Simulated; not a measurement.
# WSi₂: a superstructure and its bands

WSi₂, hexagonal, space group P6₂22 (No. 180), a = 4.617 Å and c = 6.653 Å. The primitive cell is three times as large as that of a simpler lattice with three atoms a cell, if the elements that take turns on its sites are counted as one. Each dot is a state; its area is the share of a small-cell state that it holds at that k. Calculated with the r²SCAN functional (a plane-wave cutoff of 500 eV and 12 × 12 × 6 k-points). Zero is the highest filled state on the path. Labels are those of the small cell's zone, taken as ideal.

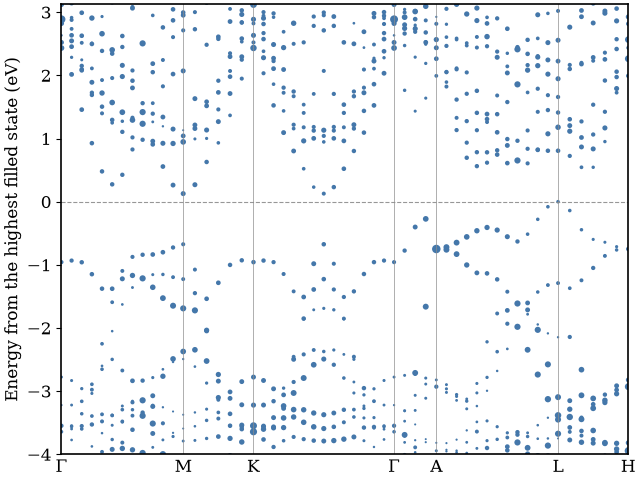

Levels that hold at least 0.8 of a state, those at one energy counted together, carry 3 % of the filled weight down to −4.0 eV, fragments under one half 69 %. Levels that share a state thus hold most of the filled weight in this range. Deeper bands aren't counted, and may be mixed less or more. The gap on this path is 0.13 eV.

Gaps from this functional are too small as a rule. At this cell the functional itself gives a pressure of −5 GPa. Spin–orbit coupling is left out; with W it would split and shift some states. Whether WSi₂ takes this structure at room conditions isn't tested here.

Measured cost: 2.3 min on 2 threads of Arm Neoverse V1, shared host (SCF, states at listed k-points, bands and DOS, r2SCAN, Si2W, 9 atoms, k-mesh 12×12×6, cutoff 500 eV, dense mesh 12×12×8).
